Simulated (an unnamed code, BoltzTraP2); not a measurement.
# AgCl (Chlorargyrite): deformation potentials from strained cells

Aim: how do the band edges of AgCl (Chlorargyrite) move and split under small strains?

Main program and level: unnamed code; DFT LDA, scalar-relativistic, plane waves, PAW.

The database entry behind the starting cell differs from later determinations by our own check (an axis about 1.4 % short against later determinations), so it need not match the best structure at ambient conditions.

**1. The starting structure**

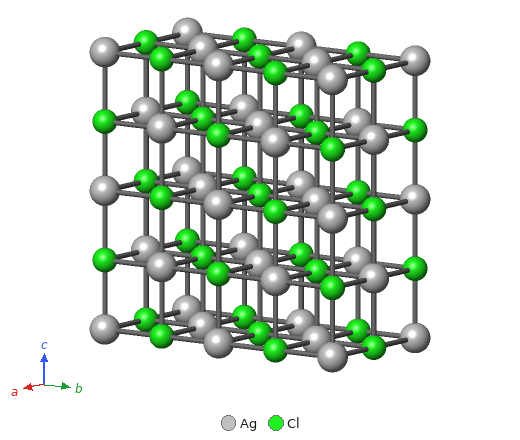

The starting structure, seen from a free direction (silver light grey, chlorine green). 1×2×2 cells are drawn. This picture shows the conventional cell, with its axes. Some periodic images of atoms are drawn too.

Structure file:

```cif
data_structure
_symmetry_space_group_name_H-M 'P 1'
_symmetry_Int_Tables_number 1
_cell_length_a 3.8679
_cell_length_b 3.8679
_cell_length_c 3.8679
_cell_angle_alpha 60.000
_cell_angle_beta 60.000
_cell_angle_gamma 60.000
_cell_volume 40.92
loop_
_atom_site_label
_atom_site_type_symbol
_atom_site_fract_x
_atom_site_fract_y
_atom_site_fract_z
_atom_site_occupancy
Ag1 Ag 0.00000 0.00000 0.00000 1
Cl2 Cl 0.50000 0.50000 0.50000 1
```

**2. The cell as tabulated**

The cell keeps its given size, so that the results do not carry the functional's error in volume. Symmetry or small forces leave the ions in place.

input.yaml

```yaml
crystal:
  lattice:
    - [0.0, 2.735, 2.735]
    - [2.735, 0.0, 2.735]
    - [2.735, 2.735, 0.0]
  atoms:
    - { symbol: Ag, position: [0.0, 0.0, 0.0] }
    - { symbol: Cl, position: [0.5, 0.5, 0.5] }
kpoints:
  mp_grid: { grid: [8, 8, 8] }
hamiltonian:
  xc: lda
scf:
  occupations: { method: gaussian, width: 0.02 }
output:
  forces: true
  stress: true
  eigenvalues: true
  populations: true
  write_density: true
  write_potential: true
  elf: true
  volumetric_format: npy
```

Command:

```console
dft run input.yaml --threads 4 --pin off --max-ram 9216MiB --backend cpu --events-out ev --progress --plain --runs-dir out
```

Numbers of over 12 decimals in the logs are rounded to 6 here.

The log of the run:

```text
Engine: dft, aarch64-unknown-linux-gnu
Pseudopotentials: kind: paw
Pseudopotential: Ag, paw, valence charge 19, recommended cutoff 420 eV (normal), Ag.paw
Pseudopotential: Cl, paw, valence charge 7, recommended cutoff 420 eV (normal), Cl.paw
Functional definition: SPW92
  exchange = slater_x
  correlation = pw_c
Crystal: 2 atoms, lattice volume = 40.917 Å³
Basis set: ecut = 420 eV, 821 PW (Γ)
[...]
k-point 1: bands = [... 9 lower, 5.8828, 6.1520, 6.8128, 6.8128, 9.9001, 17.6926, 18.7423, 18.7423]
  k-point 2: bands = [... 9 lower, 6.0266, 6.3079, 7.6352, 7.6352, 11.2594, 16.0573, 17.4094, 17.4094]
  k-point 28: bands = [... 9 lower, 6.3373, 6.3778, 6.3822, 7.1641, 12.5408, 16.1674, 16.1674, 16.2549]
--- Löwdin populations: 2 sites ---
  site symbol       q [e]
     0     Ag     18.4512
     1     Cl      7.4504
  spilling = 0.003783 (of n_electrons = 26.000000)
[key lines of the parts left out:]
SCF converged after 7 iterations
Free energy (F): -8502.895860 eV
Fermi energy:    8.821496 eV
P = ⅓ Tr σ = -3.7715 GPa (-37.715 kbar)
```

Wall time 0.96 s (4 threads of Arm Neoverse V1, shared host); peak memory 0.3 GiB.

Numbers from this step:

```yaml
free_energy: -8502.8959 eV
pressure: -3.772 GPa
energy_per_atom: -4251.4479 eV
volume_per_atom: 20.46 Å³
vbm_k: 0, 0, -0.5
cbm_k: 0, 0, 0
gap_on_the_ground_state_mesh: 0.6125 eV
direct_gap_on_the_ground_state_mesh: 3.087 eV
```

At this level the gap is 0.61 eV on the k-mesh of the self-consistent run, which can miss the band edges.

**3. Curvature at the band edges**

Central differences along 13 directions give the curvature at each extremum. Two step lengths are used, which the caption names.

input.yaml, the sections that differ from step 2:

```yaml
scf:
  occupations: { method: gaussian, width: 0.01 }
  n_extra_bands: 8
output:
  eigenvalues: true
  eigenstates:
    kpoints:
      - [0.0, 0.0, 0.0]
      - [0.0, 0.00348231, 0.00348231]
      - [0.00348231, 0.0, 0.00348231]
      - [0.00348231, 0.00348231, 0.0]
      - [0.002462365, 0.002462365, 0.00492473]
      - [-0.002462365, 0.002462365, 0.0]
      - [0.002462365, 0.00492473, 0.002462365]
      - [-0.002462365, 0.0, 0.002462365]
      [... 98 more points cut here ...]
checkpoint:
  read: start.run
  write: ck
  compress: false
  write_wavefunctions: false
  write_every: 100000
# crystal, kpoints, hamiltonian: as in step 2
```

The log of the run:

```text
[...]
Crystal: 2 atoms, lattice volume = 40.917 Å³
Basis set: ecut = 420 eV, 821 PW (Γ)
Bands: 21, of which v1, the nominal top of the filled ones, is band 13 counted from 1 (12 counted from 0)
Symmetry: 48 space group operations
[...]
k-points: 29 of 512
[...]
--- Band table (eV; the first three rows and the last of 29) ---
  k-point 0: bands = [... 9 lower, 5.8616, 6.0379, 6.0379, 6.0379, 9.1271, 19.0595, 19.0595, 19.0595, ... 4 higher]
  k-point 1: bands = [... 9 lower, 5.8828, 6.1520, 6.8128, 6.8128, 9.9001, 17.6926, 18.7423, 18.7423, ... 4 higher]
  k-point 2: bands = [... 9 lower, 6.0266, 6.3079, 7.6352, 7.6352, 11.2594, 16.0573, 17.4094, 17.4094, ... 4 higher]
  k-point 28: bands = [... 9 lower, 6.3373, 6.3778, 6.3822, 7.1641, 12.5408, 16.1674, 16.1674, 16.2549, ... 4 higher]
[key lines of the parts left out:]
SCF converged after 2 iterations
Free energy (F): -8502.895860 eV
Fermi energy:    8.820986 eV
```

The job ended after 1.5 s (4 threads; peak memory 0.29 GiB; 4.6 s of CPU time).

Numbers from this step:

* gap: 0.6125 eV
* least direct gap at the extrema: 3.089 eV

Principal masses from central differences at 0.008 and 0.03 1/Å; none where several bands meet, where no mass tensor could be fitted or where the gap at the point is too small for a parabola. Band extrema:

| band | point | k1 | k2 | k3 | valleys in the zone | degeneracy | E - E_VBM (eV) | direct gap there (eV) | m1 (m_e) | m2 (m_e) | m3 (m_e) | DOS mass of one valley (m_e) | conductivity mass (m_e) | non-parabolicity (1/eV) |
| --- | --- | --- | --- | --- | --- | --- | --- | --- | --- | --- | --- | --- | --- | --- |
| conduction | Γ | 0 | 0 | 0 | 1 | 1 | 0.6125 | 3.089 | 0.246 | 0.246 | 0.246 | 0.246 | 0.246 | - |
| valence | L | 0 | 0 | -0.5 | 4 | 2 | 0 | 3.84 | - | - | - | - | - | - |

The refined gap is 0.613 eV, within a few meV of the value on the ground-state mesh.

**4. Strained cell: uniform, +0.5 %**

Uniform scaling of the cell gives the volume potentials and the stiffness against it.

The cell differs from the one that the last finished run ended in (a 3.868 → 3.887 Å, b 3.868 → 3.887 Å, c 3.868 → 3.887 Å).

input.yaml

```yaml
crystal:
  lattice:
    - [0.0, 2.748675, 2.748675]
    - [2.748675, 0.0, 2.748675]
    - [2.748675, 2.748675, 0.0]
  atoms:
    - { symbol: Ag, position: [0.0, 0.0, 0.0] }
    - { symbol: Cl, position: [0.5, 0.5, 0.5] }
kpoints:
  mp_grid: { grid: [8, 8, 8] }
hamiltonian:
  xc: lda
scf:
  occupations: { method: gaussian, width: 0.01 }
  n_extra_bands: 7
output:
  forces: true
  stress: true
  eigenvalues: true
  eigenstates:
    kpoints:
      - [0.0, 0.0, 0.0]
      - [0.0, 0.5, 0.0]
      - [0.5, 0.0, 0.0]
      - [0.0, 0.0, 0.5]
      - [0.5, 0.5, 0.5]
  write_potential: true
  volumetric_format: npy
```

The log of the run:

```text
[...]
Crystal: 2 atoms, lattice volume = 41.534 Å³
Basis set: ecut = 420 eV, 869 PW (Γ)
Bands: 20, of which v1, the nominal top of the filled ones, is band 13 counted from 1 (12 counted from 0)
Symmetry: 48 space group operations
[...]
k-points: 29 of 512
[...]
k-point 0: bands = [... 9 lower, 5.6629, 5.8367, 5.8367, 5.8367, 8.8630, 18.8036, 18.8036, 18.8036, ... 3 higher]
  k-point 1: bands = [... 9 lower, 5.6831, 5.9446, 6.5936, 6.5936, 9.6276, 17.4398, 18.4793, 18.4793, ... 3 higher]
  k-point 2: bands = [... 9 lower, 5.8219, 6.0958, 7.3958, 7.3958, 10.9779, 15.7960, 17.1506, 17.1506, ... 3 higher]
  k-point 28: bands = [... 9 lower, 6.1244, 6.1591, 6.1606, 6.9387, 12.2555, 15.9006, 15.9006, 15.9821, ... 3 higher]
[key lines of the parts left out:]
SCF converged after 7 iterations
Free energy (F): -8502.879968 eV
Fermi energy:    8.557066 eV
P = ⅓ Tr σ = -4.4724 GPa (-44.724 kbar)
```

Run time: 1 s. Hardware: 4 threads; peak memory 0.29 GiB; 2.6 s of CPU time.

From the run's Fermi level; bands 1 to 13 are filled. Levels at the listed points:

| k1 | k2 | k3 | band 11 (eV) | band 12 (eV) | band 13 (eV) | band 14 (eV) | band 15 (eV) | band 16 (eV) |
| --- | --- | --- | --- | --- | --- | --- | --- | --- |
| 0 | 0 | 0 | -2.72 | -2.72 | -2.72 | 0.306 | 10.25 | 10.25 |
| 0 | 0.5 | 0 | -2.195 | -0.3063 | -0.3063 | 3.574 | 6.152 | 7.019 |
| 0.5 | 0 | 0 | -2.195 | -0.3063 | -0.3063 | 3.574 | 6.152 | 7.019 |
| 0 | 0 | 0.5 | -2.195 | -0.3063 | -0.3063 | 3.574 | 6.152 | 7.019 |
| 0.5 | 0.5 | 0.5 | -2.195 | -0.3063 | -0.3063 | 3.574 | 6.152 | 7.019 |

The pressure is -4.47 GPa.

The run ends at a pressure of -4.47 GPa.

**5. Strained cell: uniform, -0.5 %**

The opposite sign, so that central differences cancel the even orders.

The cell differs from the one that the last finished run ended in (a 3.887 → 3.849 Å, b 3.887 → 3.849 Å, c 3.887 → 3.849 Å).

input.yaml, as its differences from that of step 4:

```diff
@@ -2,5 +2,5 @@
   lattice:
-    - [0.0, 2.748675, 2.748675]
-    - [2.748675, 0.0, 2.748675]
-    - [2.748675, 2.748675, 0.0]
+    - [0.0, 2.721325, 2.721325]
+    - [2.721325, 0.0, 2.721325]
+    - [2.721325, 2.721325, 0.0]
   atoms:
```

The log of the run:

```text
[...]
Crystal: 2 atoms, lattice volume = 40.306 Å³
Basis set: ecut = 420 eV, 749 PW (Γ)
Bands: 20, of which v1, the nominal top of the filled ones, is band 13 counted from 1 (12 counted from 0)
Symmetry: 48 space group operations
[...]
k-points: 29 of 512
[...]
k-point 0: bands = [... 9 lower, 6.0634, 6.2435, 6.2435, 6.2435, 9.3978, 19.3205, 19.3205, 19.3205, ... 3 higher]
  k-point 1: bands = [... 9 lower, 6.0856, 6.3632, 7.0364, 7.0364, 10.1792, 17.9498, 19.0098, 19.0098, ... 3 higher]
  k-point 2: bands = [... 9 lower, 6.2347, 6.5239, 7.8794, 7.8794, 11.5471, 16.3234, 17.6730, 17.6730, ... 3 higher]
  k-point 28: bands = [... 9 lower, 6.5540, 6.5988, 6.6096, 7.3935, 12.8320, 16.4390, 16.4390, 16.5330, ... 3 higher]
[key lines of the parts left out:]
SCF converged after 7 iterations
Free energy (F): -8502.908797 eV
Fermi energy:    9.091077 eV
P = ⅓ Tr σ = -3.0036 GPa (-30.036 kbar)
```

Elapsed: 1 s, on 4 threads; peak memory 0.29 GiB.

From the run's Fermi level; bands 1 to 13 are filled. Levels at the listed points:

| k1 | k2 | k3 | band 11 (eV) | band 12 (eV) | band 13 (eV) | band 14 (eV) | band 15 (eV) | band 16 (eV) |
| --- | --- | --- | --- | --- | --- | --- | --- | --- |
| 0 | 0 | 0 | -2.848 | -2.848 | -2.848 | 0.3068 | 10.23 | 10.23 |
| 0 | 0.5 | 0 | -2.283 | -0.3071 | -0.3071 | 3.49 | 6.323 | 6.957 |
| 0.5 | 0 | 0 | -2.283 | -0.3071 | -0.3071 | 3.49 | 6.323 | 6.957 |
| 0 | 0 | 0.5 | -2.283 | -0.3071 | -0.3071 | 3.49 | 6.323 | 6.957 |
| 0.5 | 0.5 | 0.5 | -2.283 | -0.3071 | -0.3071 | 3.49 | 6.323 | 6.957 |

The pressure is -3.00 GPa.

The run ends at a pressure of -3.00 GPa.

**6. Strained cell: along z, +0.5 %**

A stretch along z lowers the symmetry: it can split degenerate edges and shift valleys on the z axis against those on x and y.

The cell differs from the one that the last finished run ended in (a 3.849 → 3.878 Å, b 3.849 → 3.878 Å, c 3.849 → 3.868 Å).

input.yaml, as its differences from that of step 5:

```diff
@@ -2,5 +2,5 @@
   lattice:
-    - [0.0, 2.721325, 2.721325]
-    - [2.721325, 0.0, 2.721325]
-    - [2.721325, 2.721325, 0.0]
+    - [0.0, 2.735, 2.748675]
+    - [2.735, 0.0, 2.748675]
+    - [2.735, 2.735, 0.0]
   atoms:
```

The log of the run:

```text
[...]
Crystal: 2 atoms, lattice volume = 41.121 Å³
Basis set: ecut = 420 eV, 837 PW (Γ)
Bands: 20, of which v1, the nominal top of the filled ones, is band 13 counted from 1 (12 counted from 0)
Symmetry: 16 space group operations
[...]
k-points: 59 of 512
[...]
k-point 0: bands = [... 9 lower, 5.7960, 5.9643, 5.9643, 5.9824, 9.0387, 18.9656, 18.9781, 18.9781, ... 3 higher]
  k-point 1: bands = [... 9 lower, 5.8192, 6.0825, 6.7386, 6.7401, 9.8089, 17.6078, 18.6358, 18.6727, ... 3 higher]
  k-point 2: bands = [... 9 lower, 5.9597, 6.2369, 7.5480, 7.5619, 11.1653, 15.9693, 17.2941, 17.3522, ... 3 higher]
  k-point 58: bands = [... 9 lower, 6.0014, 6.3050, 6.3050, 6.4081, 10.4522, 16.1803, 16.8999, 19.8698, ... 3 higher]
[key lines of the parts left out:]
SCF converged after 7 iterations
Free energy (F): -8502.890854 eV
Fermi energy:    8.740653 eV
P = ⅓ Tr σ = -4.0092 GPa (-40.092 kbar)
```

Run time: 1.4 s. Hardware: 4 threads; peak memory 0.32 GiB; 4.2 s of CPU time.

From the run's Fermi level; bands 1 to 13 are filled. Levels at the listed points:

| k1 | k2 | k3 | band 11 (eV) | band 12 (eV) | band 13 (eV) | band 14 (eV) | band 15 (eV) | band 16 (eV) |
| --- | --- | --- | --- | --- | --- | --- | --- | --- |
| 0 | 0 | 0 | -2.776 | -2.776 | -2.758 | 0.298 | 10.22 | 10.24 |
| 0 | 0.5 | 0 | -2.232 | -0.3307 | -0.2982 | 3.539 | 6.201 | 6.966 |
| 0.5 | 0 | 0 | -2.232 | -0.3307 | -0.2982 | 3.539 | 6.201 | 6.966 |
| 0 | 0 | 0.5 | -2.232 | -0.3307 | -0.2982 | 3.539 | 6.201 | 6.966 |
| 0.5 | 0.5 | 0.5 | -2.232 | -0.3307 | -0.2982 | 3.539 | 6.201 | 6.966 |

The run ends at a pressure of -4.01 GPa.

**7. Strained cell: along z, -0.5 %**

The opposite sign, so that central differences cancel the even orders.

The cell differs from the one that the last finished run ended in (a 3.878 → 3.858 Å, b 3.878 → 3.858 Å, γ 59.8 → 60.2°).

input.yaml, as its differences from that of step 6:

```diff
@@ -2,4 +2,4 @@
   lattice:
-    - [0.0, 2.735, 2.748675]
-    - [2.735, 0.0, 2.748675]
+    - [0.0, 2.735, 2.721325]
+    - [2.735, 0.0, 2.721325]
     - [2.735, 2.735, 0.0]
```

The log of the run:

```text
[...]
Crystal: 2 atoms, lattice volume = 40.712 Å³
Basis set: ecut = 420 eV, 813 PW (Γ)
Bands: 20, of which v1, the nominal top of the filled ones, is band 13 counted from 1 (12 counted from 0)
Symmetry: 16 space group operations
[...]
k-points: 59 of 512
[...]
k-point 0: bands = [... 9 lower, 5.9296, 6.0935, 6.1121, 6.1121, 9.2169, 19.1421, 19.1421, 19.1544, ... 3 higher]
  k-point 1: bands = [... 9 lower, 5.9534, 6.2220, 6.8862, 6.8877, 9.9927, 17.7778, 18.8127, 18.8495, ... 3 higher]
  k-point 2: bands = [... 9 lower, 6.0973, 6.3796, 7.7092, 7.7231, 11.3550, 16.1451, 17.4672, 17.5273, ... 3 higher]
  k-point 58: bands = [... 9 lower, 6.1511, 6.4501, 6.4501, 6.5647, 10.6037, 16.3019, 17.1766, 20.0518, ... 3 higher]
[key lines of the parts left out:]
SCF converged after 7 iterations
Free energy (F): -8502.900476 eV
Fermi energy:    8.918724 eV
P = ⅓ Tr σ = -3.5201 GPa (-35.201 kbar)
```

Wall time 1.5 s (4 threads); peak memory 0.32 GiB.

From the run's Fermi level; bands 1 to 13 are filled. Levels at the listed points:

| k1 | k2 | k3 | band 11 (eV) | band 12 (eV) | band 13 (eV) | band 14 (eV) | band 15 (eV) | band 16 (eV) |
| --- | --- | --- | --- | --- | --- | --- | --- | --- |
| 0 | 0 | 0 | -2.825 | -2.807 | -2.807 | 0.2982 | 10.22 | 10.22 |
| 0 | 0.5 | 0 | -2.261 | -0.3312 | -0.2984 | 3.511 | 6.258 | 6.945 |
| 0.5 | 0 | 0 | -2.261 | -0.3312 | -0.2984 | 3.511 | 6.258 | 6.945 |
| 0 | 0 | 0.5 | -2.261 | -0.3312 | -0.2984 | 3.511 | 6.258 | 6.945 |
| 0.5 | 0.5 | 0.5 | -2.261 | -0.3312 | -0.2984 | 3.511 | 6.258 | 6.945 |

The run ends at a pressure of -3.52 GPa.

**8. Strained cell: shear along [111], +0.5 %**

A shear along [111] gives the trigonal potential and C44.

The cell differs from the one that the last finished run ended in (a 3.858 → 3.887 Å, b 3.858 → 3.887 Å, c 3.868 → 3.887 Å, α 59.9 → 59.3°, β 59.9 → 59.3°, γ 60.2 → 59.3°).

input.yaml, as its differences from that of step 7:

```diff
@@ -2,5 +2,5 @@
   lattice:
-    - [0.0, 2.735, 2.721325]
-    - [2.735, 0.0, 2.721325]
-    - [2.735, 2.735, 0.0]
+    - [0.02735, 2.748675, 2.748675]
+    - [2.748675, 0.02735, 2.748675]
+    - [2.748675, 2.748675, 0.02735]
   atoms:
```

The log of the run:

```text
[...]
Crystal: 2 atoms, lattice volume = 40.914 Å³
Basis set: ecut = 420 eV, 809 PW (Γ)
Bands: 20, of which v1, the nominal top of the filled ones, is band 13 counted from 1 (12 counted from 0)
Symmetry: 12 space group operations
[...]
k-points: 65 of 512
[...]
k-point 0: bands = [... 9 lower, 5.8645, 5.9908, 6.0637, 6.0637, 9.1274, 18.9452, 19.1187, 19.1187, ... 3 higher]
  k-point 1: bands = [... 9 lower, 5.8880, 6.1573, 6.8006, 6.8258, 9.9033, 17.7241, 18.6565, 18.8039, ... 3 higher]
  k-point 2: bands = [... 9 lower, 6.0356, 6.3126, 7.6347, 7.6404, 11.2609, 16.0817, 17.3314, 17.4494, ... 3 higher]
  k-point 64: bands = [... 9 lower, 6.2333, 6.5581, 8.5031, 8.5031, 12.4095, 14.9909, 15.9116, 15.9116, ... 3 higher]
[key lines of the parts left out:]
SCF converged after 7 iterations
Free energy (F): -8502.895658 eV
Fermi energy:    8.828914 eV
P = ⅓ Tr σ = -3.7738 GPa (-37.738 kbar)
```

It took 1.6 s on 4 threads; peak memory 0.33 GiB.

(Part 1 of 2 ends here.)

[Launcher and loader lines and one remark on files are left out of these logs.]

[Logs are printed without paths, hosts, clocks, repeated set-up lines and the standing remarks that a program may print on its own settings, such as how far it seeks lower states.]

[Hosts, paths, dates, database ids (printed as entryN), source tags and the programs' standing remarks are cut or masked in the printed files.]
